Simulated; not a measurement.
# Formation energy of V_N in AlN

An N vacancy (V_N) in AlN (P6₃mc), in a supercell of 96 atoms. The energies are r²SCAN results of an electronic-structure code. Zero on the horizontal axis is the valence edge.

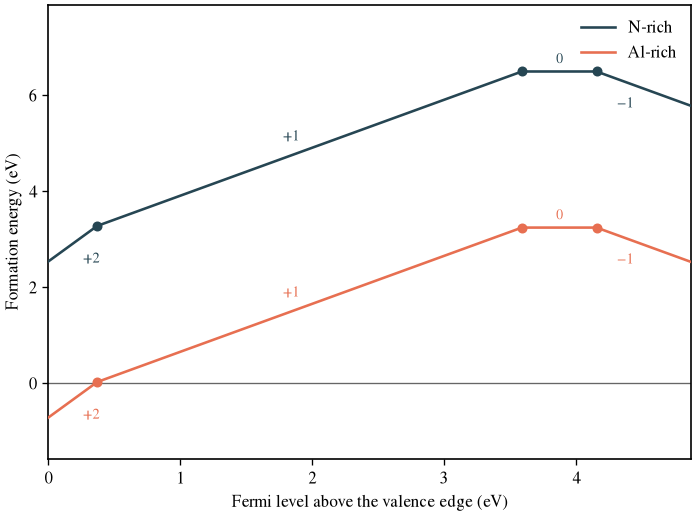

From the valence edge to the conduction edge the lowest charge state goes +2 → +1 → 0 → −1. The transition levels are ε(+2/+1) = 0.37 eV, ε(+1/0) = 3.59 eV and ε(0/−1) = 4.16 eV, counted from the valence edge. ε(+3/+2) lies less than 0.2 eV outside the gap, too little to rule it out inside. Going from N-rich to Al-rich conditions lowers all formation energies by 3.25 eV and leaves the transition levels where they are. Under Al-rich conditions the energy falls below zero for some positions of the Fermi level, where the crystal would take up the defect by itself. Compounds other than the host aren't considered in these limits. Charge states from +3 to −1 were run. Charged states carry corrections for the periodic images and the potential's zero, of up to 1.80 eV. The gap is 4.87 eV in r²SCAN, as a rule still less than the measured one.

Unless a measurement is named, the values are calculated.

Measured cost of this study's runs, whether or not they are used above, all on 8 threads of Arm Neoverse V2, shared host:

| run | level | formula | atoms | charge | k-mesh | cutoff | runs | wall time |
| --- | --- | --- | --- | --- | --- | --- | --- | --- |
| SCF | r2SCAN | AlN | 4 | 0 | 10×10×6 | 500 eV | 1 | 0.8 s |
| SCF | r2SCAN | AlN | 96 | 0 | 1×1×1 | 500 eV | 1 | 7.3 s |
| relaxation of atoms | r2SCAN | AlN | 96 | 0 | 1×1×1 | 500 eV | 2 | 14 to 41 s each |
| relaxation of atoms | r2SCAN | Al48N47 | 95 | -1 to +3 | 1×1×1 | 500 eV | 3 | 55 s to 2.3 min each |
| relaxation of atoms | r2SCAN, spin-polarised | Al48N47 | 95 | -1 to +2 | 1×1×1 | 500 eV | 3 | 3 to 3.8 min each |
| relaxation of atoms | r2SCAN | AlN | 24 | 0 | 2×2×1 | 500 eV | 1 | 4 s |
| SCF and bands | r2SCAN | AlN | 4 | 0 | 10×10×6 | 500 eV | 2 | 1.6 s each |
| SCF, from a saved state | r2SCAN | Al48N47 | 95 | -1 to +3 | 2×2×2 | 500 eV | 3 | 46 to 62 s each |
| SCF, from a saved state | r2SCAN, spin-polarised | Al48N47 | 95 | 0 | 2×2×2 | 500 eV | 4 | 2.2 to 3.1 min each |
| SCF and fields at the nuclei, from a saved state | r2SCAN, spin-polarised | Al48N47 | 95 | -1 to +2 | 2×2×2 | 500 eV | 3 | 2 to 2.8 min each |
| SCF | r2SCAN | AlN | 24 | 0 | 4×4×2 | 500 eV | 1 | 3.9 s |
| place-levels (post-processing) | r2SCAN | Al48N47 | 95 | 0 | – | – | 1 | 0.69 s |

Each time is that of one step. Some steps read the files of earlier runs, which need not all be listed here.
